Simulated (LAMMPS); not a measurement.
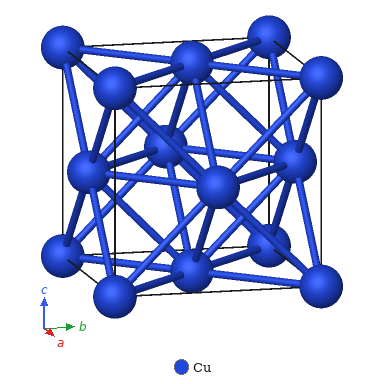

System: Cu, space group Fm-3m (No. 225). The picture shows the conventional cell.

Structure:
```yaml
crystal:
  lattice:
    - [0.00000, 1.80750, 1.80750]
    - [1.80750, 0.00000, 1.80750]
    - [1.80750, 1.80750, 0.00000]
  atoms:
    - { symbol: Cu, position: [0.00000, 0.00000, 0.00000] }
```

Computed with LAMMPS 22 Jul 2025 update 4: interatomic potential or force field; energies at scaled volumes of the given cell, shape and fractions fixed unless a setting frees them, counted from the fit's minimum, third-order Birch-Murnaghan fit.

| setting | value |
| --- | --- |
| method | analytic-bond-order |
| potentials | AlCuH.bop.table |

What does the calculation give for the energy and pressure against volume? The volume takes the values 10.04, 10.33, 10.63, 10.92, 11.22, 11.52, 11.81, 12.11, 12.40, 12.70, 12.99 Å³/atom.

A third-order Birch–Murnaghan fit gives V0 = 11.81 Å³/atom, B0 = 142 GPa. The energy is 145 meV/atom at volume 10.04 Å³/atom and 46 meV/atom at 12.99 Å³/atom; the lowest computed point is at volume 11.81 Å³/atom (0 meV/atom), in a single well. The pressure falls from 29.04 GPa at volume 10.04 Å³/atom to −11.74 GPa at 12.99 Å³/atom, and changes sign near 11.81 Å³/atom.

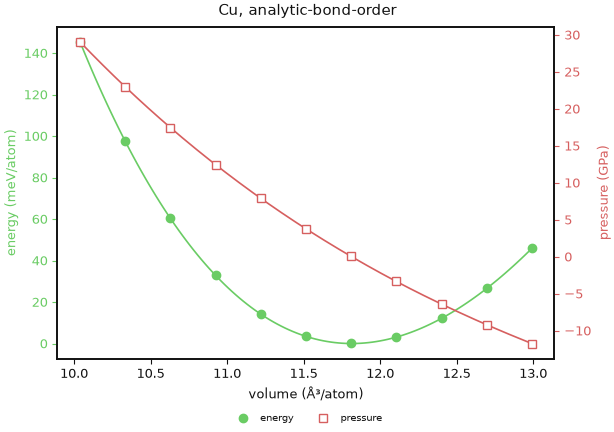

Timing: the LAMMPS run behind this needed 0.52 s (wall time) on one thread of Arm Neoverse N1. Launch command: `lmp -in in.lammps -log none -nocite`. The host was shared, so the time is rough.
